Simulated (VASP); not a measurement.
# WS₂ and WSe₂: how the bands change down the column

WS₂ and WSe₂ in one structure type (P6₃/mmc), both from a rev-vdW-DF2 calculation by VASP. They differ in one element alone, S and Se, which stand in one column of the periodic table. Each panel has its zero at its own valence-band top.

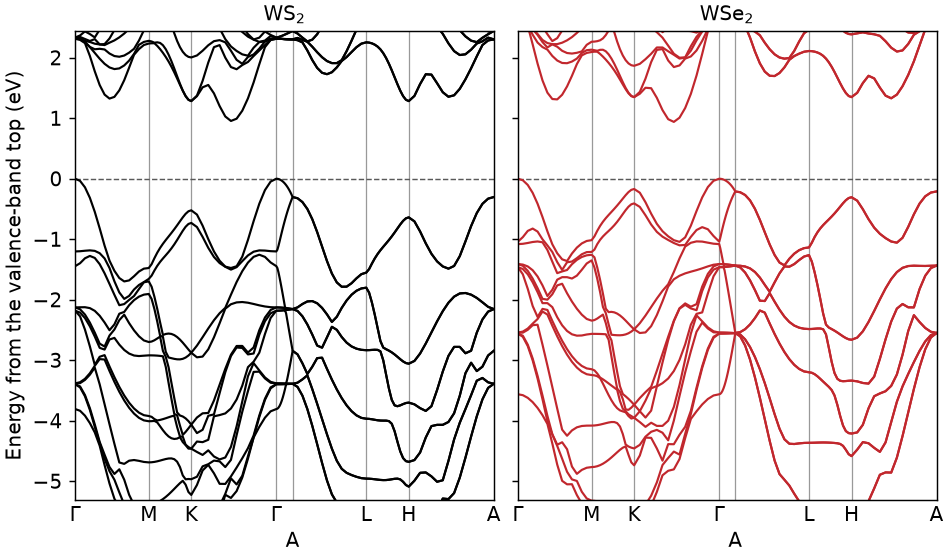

```
compound  a (Å)  gap on the path (eV)      kind  valence top                               conduction bottom
     WS₂   3.17                  0.96  indirect            Γ  between K and Γ (about 47 % of the way from K)
    WSe₂   3.30                  0.94  indirect            Γ  between K and Γ (about 47 % of the way from K)
```

From WS₂ to WSe₂ the gap falls, from 0.96 to 0.94 eV. Both gaps are indirect on this path. Spin–orbit coupling is left out, which matters most for the heaviest of them.

What the underlying runs cost (VASP, SCF and bands, rev-vdW-DF2, 6 atoms, cutoff 400 eV), all on 4 MPI ranks of AMD EPYC 9R14 (Zen 4), shared host:

| formula | k-mesh | wall time |
| --- | --- | --- |
| WS2 | 10×10×3 | 1.9 min |
| WSe2 | 8×8×2 | 1.7 min |
